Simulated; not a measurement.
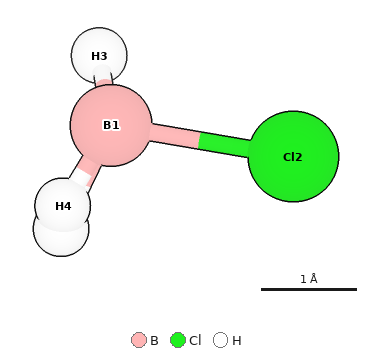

Fig. 1: The structure (ball-and-stick view, seen at a tilt; atoms are numbered from 1 in the order of the input). Bond lengths as drawn: B–Cl 1.96 Å, B–H 0.99 to 1.22 Å and H–H 0.30 Å.

# Run report: BH₃Cl (charge −1), single-point calculation

BH₃Cl, charge −1, computed with RKS wB97X-V/def2-SVPD.

Some settings of this run were made unusual or wrong on purpose. The geometry comes from this level: PBE0-D4/def2-TZVPD.

## The program's output
```
Functional definition: wB97X-V
  name "wB97X-V"
  cite "Mardirossian & Head-Gordon, Phys. Chem. Chem. Phys. 16, 9904 (2014) doi:10.1039/C3CP54374A"
  cite "Becke, J. Chem. Phys. 107, 8554 (1997) doi:10.1063/1.475007"
  cite "Vydrov & Van Voorhis, J. Chem. Phys. 133, 244103 (2010) doi:10.1063/1.3521275"
  parameter omega = 0.3/bohr
  parameter cx = 0.167
  parameter cx1 = 0.603
  parameter cx2 = 1.194
  parameter css0 = 0.556
  parameter css1 = -0.257
  parameter cos0 = 1.219
  parameter cos1 = -1.850
  parameter b = 6.0
  parameter c = 0.01
  exchange = spin_sum(e_x_unif_sr(omega)*poly(b97_u_x, 1 - cx, cx1, cx2)) + cx*exact_x_sr(omega) + exact_x_lr(omega)
  correlation = spin_sum(e_c_pw_same_spin*poly(b97_u_same, css0, css1))
      + integral(e_c_pw_opposite_spin*poly(b97_u_opposite, cos0, cos1)) + vv10(b, c)
1321 factors; integrals over basis functions are off by at most 3.8e-9 eV
352 factors; integrals over basis functions are off by at most 2.0e-9 eV
mean field evaluation 1: about -13221.1351 eV, gradient 1.9e1 eV
mean field evaluation 2: about -13222.2420 eV, gradient 9.8e0 eV
mean field evaluation 4: about -13222.5107 eV, gradient 6.5e-1 eV
mean field evaluation 8: about -13222.5156 eV, gradient 5.8e-2 eV
mean field evaluation 16: about -13222.5158 eV, gradient 2.1e-4 eV
mean field -13222.51579464 eV, -485.9184929101 hartree, gradient 8.9e-8 eV, S^2 0.000000; 0 other end points of the search recorded, 0 dependent functions left out
reference -13222.51579451 eV, -485.9184929053 hartree; 13, 13 occupied and 58, 58 virtual orbitals, 1321 factors
Total energy: -13222.51579451 eV, -485.9184929053 hartree
```

The run was set up as follows.

## Input
```yaml
crystal:
  periodic: [false, false, false]
  atoms:
    - {symbol: B, position_ang: [-0.001404, 0.002190, -0.178537]}
    - {symbol: Cl, position_ang: [0.013995, -0.021847, 1.779469]}
    - {symbol: H, position_ang: [1.164212, 0.011596, -0.542771]}
    - {symbol: H, position_ang: [-0.584128, -0.707800, -0.541535]}
    - {symbol: H, position_ang: [-0.584128, -1.007800, -0.541535]}
basis:
  gaussian: {orbitals: def2-SVPD}
total_charge: -1
hamiltonian: {xc: {name: wB97X-V}}
accuracy: high
scf: {lower_state_search: light}
```

Run as:
```bash
dft run in.yaml --threads 4 --pin off --events-out ev --progress --plain --max-ram 3916MiB
```

## Outcome

| quantity | value |
| --- | --- |
| outcome | converged |
| total energy | −13222.5158 eV |
| SCF solution under orbital rotations | stable |
| hardware | 4 threads of Arm Neoverse V1, 23 GiB of memory available, shared host |
| wall time | 7 s (CPU time 25 s) |
| peak memory | 0.27 GiB |

## What went wrong

This input holds a deliberate fault: two atoms are placed far too close. The program still converged, but the numbers can't be taken as results for the intended system.
